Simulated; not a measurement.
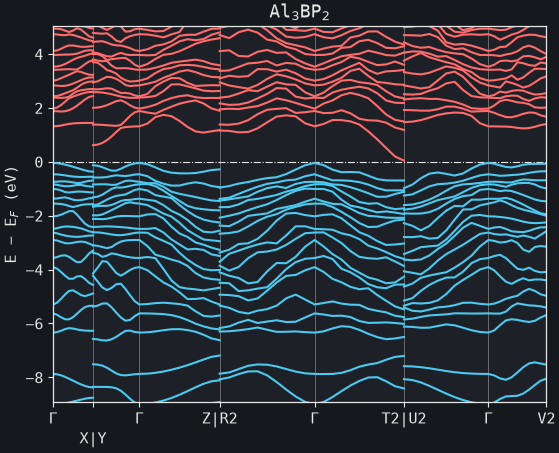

Band structure. Energies are counted from the Fermi level.

Structure: Al3BP2, space group P1, 12 atoms in the cell.

Method: DFT PBE, scalar-relativistic, plane waves, PAW, no spin polarisation, 10×6×6 k mesh, 420 eV cutoff.

**Is there a gap? Give its size, its kind and where the band edges lie.**

A semiconductor. The gap along this path is 0.09 eV and indirect, from the valence-band top at Γ to the conduction-band bottom at T2; the smallest direct gap is 0.74 eV, at T2. It is not wide against the smearing used.

**How much do the top valence band and the lowest conduction band disperse along the path?**

The top valence band spans 0.9 eV and the lowest conduction band 1.8 eV.

**What are the direct gaps at V2 and Γ?**

The direct gaps are 1.48 eV at V2 and 1.36 eV at Γ.

The structure is an invented one, so it need not be a known or stable phase.

Time and hardware: the PBE single point behind this (12 atoms in its input) took 11 min of wall time on one thread of Intel Xeon at 2.7 GHz, with a peak memory of 2.4 GiB. The host was shared, so the time is rough. The program was a development build.
